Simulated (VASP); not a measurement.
# MgAu: density of states, PBEsol and PBEsol with spin–orbit coupling

MgAu, cubic, space group Pm3̄m (No. 221); a = 3.259 Å. The same cell was run in VASP with PBEsol and PBEsol with spin–orbit coupling. Each set counts from its own Fermi level. Curves are smoothed (Gaussian, σ = 0.1 eV). Projections count the spheres around the atoms, so they don't add up to the total.

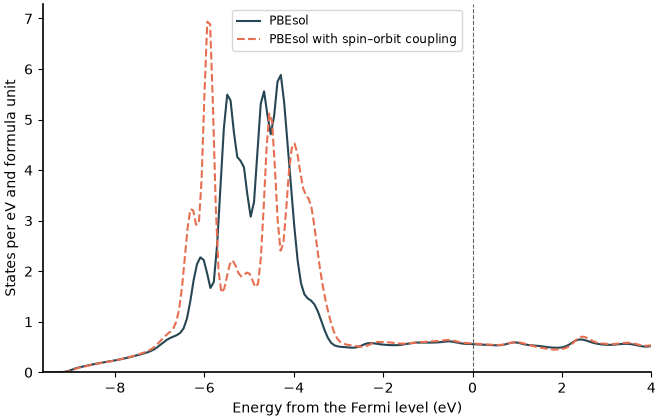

Means are taken over the group of filled bands that holds most of a shell.

| level | states at the Fermi level (per eV and formula unit) | mean energy of filled Au d (eV) |
| --- | --- | --- |
| PBEsol | 0.56 | −4.65 |
| PBEsol with spin–orbit coupling | 0.57 | −4.67 |

The mean energies in the table differ by less than 0.1 eV. A mean energy doesn't show how spin–orbit coupling splits a shell; the curves do.

Values given without a source come from calculations.

Run times and hardware (VASP, SCF and DOS, MgAu, 2 atoms, k-mesh 10×10×10, cutoff 400 eV), all on 2 MPI ranks of Intel Xeon 6975P-C (Granite Rapids), shared host:

| level | wall time |
| --- | --- |
| PBEsol | 4.4 s |
| PBEsol, spin-orbit | 13 s |
